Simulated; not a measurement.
Single-point calculation, with input and output: C₂H₇ISi

C₂H₇ISi, SMILES [SiH3]CCI, computed with RKS LC-wPBE/def2-TZVPD.

The geometry comes from this level: PBE0-D4/def2-TZVP.

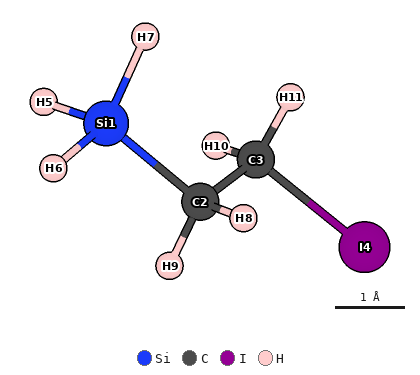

*The structure as given in the input (ball-and-stick view, seen at a tilt; atoms are numbered from 1 in the order of the input).*

Bond lengths as drawn: C–C 1.51 Å, C–H 1.09 Å, C–I 2.16 Å, C–Si 1.89 Å and H–Si 1.49 Å.

## Input
```yaml
crystal:
  periodic: [false, false, false]
  atoms:
    - {symbol: Si, position_ang: [0.069551, 1.549002, 0.140499]}
    - {symbol: C, position_ang: [-0.579788, -0.221922, 0.214150]}
    - {symbol: C, position_ang: [0.432619, -1.212478, -0.297605]}
    - {symbol: I, position_ang: [-0.275371, -3.250339, -0.225058]}
    - {symbol: H, position_ang: [0.406333, 1.912977, -1.261981]}
    - {symbol: H, position_ang: [-0.965403, 2.484822, 0.652410]}
    - {symbol: H, position_ang: [1.297931, 1.678384, 0.969465]}
    - {symbol: H, position_ang: [-0.851147, -0.444302, 1.250274]}
    - {symbol: H, position_ang: [-1.503013, -0.273295, -0.370340]}
    - {symbol: H, position_ang: [0.686790, -1.054289, -1.344047]}
    - {symbol: H, position_ang: [1.346897, -1.225461, 0.292833]}
basis:
  gaussian: {orbitals: def2-TZVPD}
hamiltonian: {xc: {name: LC-wPBE}}
accuracy: high
scf: {lower_state_search: off}
```

Machine: 4 threads of Arm Neoverse V1, 23 GiB of memory available, shared host.

Run as:
```bash
dft run in.yaml --threads 4 --pin off --events-out ev --progress --plain --max-ram 10444MiB
```

## Log
```
Functional definition: LC-wPBE
  name "LC-wPBE"
  cite "Vydrov & Scuseria, J. Chem. Phys. 125, 234109 (2006) doi:10.1063/1.2409292"
  cite "Heyd & Scuseria, J. Chem. Phys. 120, 7274 (2004) doi:10.1063/1.1668634"
  cite "Ernzerhof & Perdew, J. Chem. Phys. 109, 3313 (1998) doi:10.1063/1.476928"
  cite "Perdew, Burke & Ernzerhof, Phys. Rev. Lett. 77, 3865 (1996) doi:10.1103/PhysRevLett.77.3865"
  parent pbe
  parameter omega = 0.4/bohr
  exchange = pbe_x_sr(omega) + exact_x_lr(omega)
  correlation = pbe_c
these checks for a lower state are left out or cut short: stability, starts, cluster_reference, orbital_swaps, neighbouring_geometries, increment
4140 factors; integrals over basis functions are off by at most 4.0e-9 eV
1056 factors; integrals over basis functions are off by at most 2.2e-9 eV
mean field evaluation 1: about -18162.5409 eV, gradient 3.3e1 eV
mean field evaluation 2: about -18163.6556 eV, gradient 2.5e1 eV
mean field evaluation 4: about -18165.1766 eV, gradient 2.0e0 eV
mean field evaluation 8: about -18165.1844 eV, gradient 1.0e-1 eV
mean field evaluation 16: about -18165.1845 eV, gradient 7.8e-5 eV
mean field -18165.18446912 eV, -667.5582164357 hartree, gradient 8.2e-8 eV, S^2 0.000000; 0 other end points of the search recorded, 0 dependent functions left out
reference -18165.18446912 eV, -667.5582164358 hartree; 29, 29 occupied and 210, 210 virtual orbitals, 4140 factors
Total energy: -18165.18446912 eV, -667.5582164358 hartree
Checks for a lower state left out: stability, starts, cluster_reference, orbital_swaps, neighbouring_geometries, increment
```

## Results in brief

| quantity | value |
| --- | --- |
| outcome | converged |
| total energy | −18165.1845 eV |
| wall time | 15 s (CPU time 54 s) |
| peak memory | 1.5 GiB |
